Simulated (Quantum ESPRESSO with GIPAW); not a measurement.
# Reading a static ¹⁹F powder pattern: GeF₂

GeF₂ in the orthorhombic space group Pnma. GIPAW with PBEsol, as programmed for Quantum ESPRESSO, gave the shielding tensors, after the atoms had been relaxed in the given cell. The plot shows what one of the F sites, F(1), would give in a powder that doesn't spin, from the shielding tensor alone; couplings to other nuclei are left out, and 5.4 ppm of broadening is added. No reference line is used, so all values count from the isotropic shift.

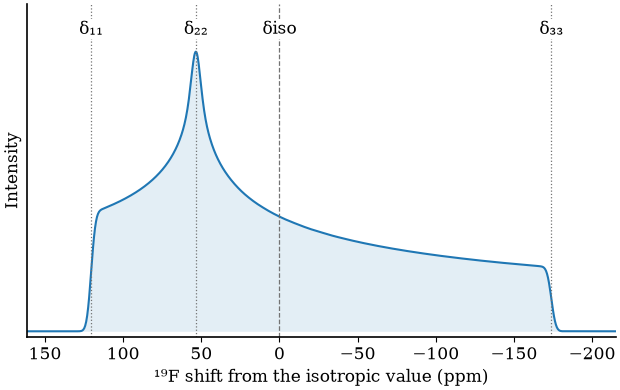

**At which shifts do the tensor's principal values lie?** 120.5, 53.5 and −173.9 ppm: the two ends and the peak between them.

**Where would the line stand under fast magic-angle spinning?** At zero, their mean.

**How large is the span?** 294.4 ppm.

F(1) has two Ge at 1.97 Å. The structure is taken as given: this run doesn't tell whether it is the form that the compound takes at room conditions.

Unless a measurement is named, the values are calculated.

Measured cost of this study's runs, whether or not they are used above (PBEsol, GeF2, 12 atoms, k-mesh 2×4×4, cutoff 55 Ry), all on 4 MPI ranks of AMD EPYC 9R45 (Zen 5), shared host:

| program | run | wall time |
| --- | --- | --- |
| Quantum ESPRESSO's pw.x | SCF | 18 s |
| Quantum ESPRESSO's gipaw.x | NMR shieldings | 2.6 min |

Each time is that of one step. Some steps read the files of earlier runs, which need not all be listed here.

[This study's Quantum ESPRESSO runs used a patched development version (8.0dev).]
